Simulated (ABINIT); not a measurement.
# Phonon branches of Cs

Cs (space group Im3̄m, No. 229), with a = 6.163 Å. The phonons were computed with PBE in ABINIT by linear response on a 4 × 4 × 4 mesh of wavevectors (a plane-wave cutoff of 517 eV and 8 × 8 × 8 k-points), at the computed lattice constants. The density of states beside it is slightly smoothed.

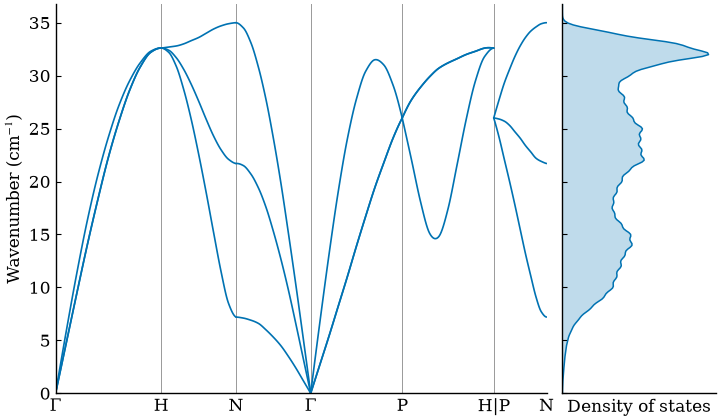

There is one atom in the primitive cell, so all three branches are acoustic. On the lines shown the spectrum ends at 35.0 cm⁻¹, at N. The density of states peaks near 32.0 cm⁻¹; half of all modes lie below 23.0 cm⁻¹. Along Γ–P, for example, the two lowest branches coincide: they are the transverse acoustic pair, which reaches 26.0 cm⁻¹ at P. The slopes of the acoustic branches next to Γ give speeds of sound towards H of 0.9 km/s for the two transverse waves and 1.1 km/s for the longitudinal one.

Wall times in the study that this comes from, which may hold more runs than are used here (ABINIT, PBE, Cs, 1 atom, k-mesh 8×8×8, cutoff 19 Ha), on shared hosts:

| run | q-mesh | hardware | wall time |
| --- | --- | --- | --- |
| single point | – | 4 MPI ranks of Arm Neoverse V1 | 12 s |
| phonons by linear response | 4×4×4 | 4 MPI ranks of Arm Neoverse V1 | 24 min |
| phonon dispersion | 4×4×4 | 1 thread of Arm Neoverse V1 | 0.5 s |

Each time is that of one step. Some steps read the files of earlier runs, which need not all be listed here.
